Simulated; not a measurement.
# TaRu(100) seen layer by layer

A film of TaRu (space group P4/mmm) with (100) faces that both end in Ru, which leaves the slab with another make-up than the crystal, 7 atomic planes thick (a = 3.053 Å and b = 3.389 Å in the plane). Left: states weighed by their share in the top layers of the slab and the vacuum above. Right: by their share in a slice in the middle. Computed with LDA (a plane-wave cutoff of 420 eV and 12 × 12 × 1 k-points). Zero is the Fermi level.

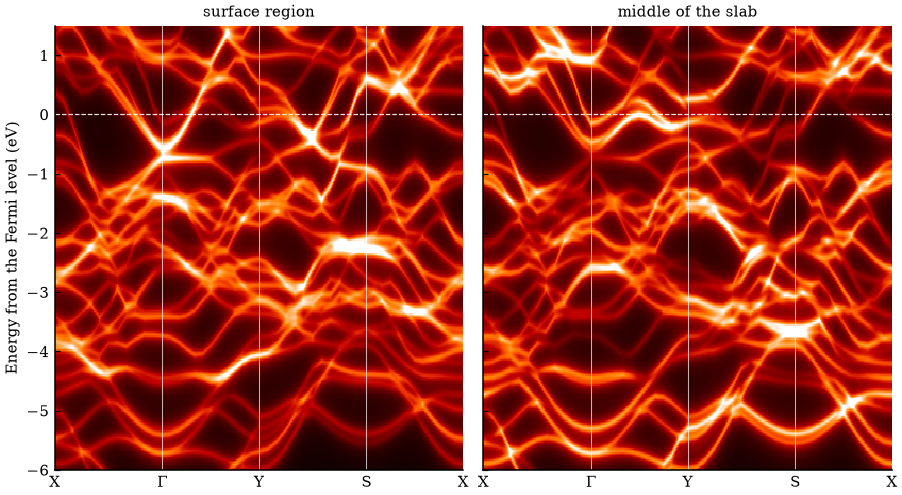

Of the levels at the labelled points, these lie mostly in the outer regions and hardly in the middle one:

| point | energy (eV) | weight in the two outer regions (%) | weight in the middle region (%) |
| --- | --- | --- | --- |
| Γ | −0.56 | 99 | 0 |
| S | 0.60 | 99 | 0 |
| S | −2.24 | 95 | 1 |
| S | −2.30 | 95 | 2 |
| Γ | −1.41 | 95 | 2 |

That is how surface states and resonances show up in a slab. With only 7 planes, though, a film level with a node in the middle can look much the same. For comparison, half of all levels shown have more than 54 % of their weight in the outer regions and more than 17 % in the middle one. In a film of 7 planes other surface states can reach the middle too and so miss this list.

Bulk bands come out as bundles of lines, one for each standing wave across the film, where a thick crystal would show a filled area. For this picture levels are drawn 140 meV wide (full width at half height), and joined by number between the computed points, so a crossing can look like a narrow gap; bright means much weight. Each panel has its own colour scale. Whether TaRu takes this crystal structure at room conditions isn't tested here. Spin–orbit coupling is left out; with Ta it would split and shift some states.

Cost of the run (SCF, states at listed k-points, fields at the nuclei and DOS, LDA, Ta3Ru4, 7 atoms, k-mesh 12×12×1, cutoff 420 eV): 17 s of wall time on 4 threads of Arm Neoverse V2, shared host.
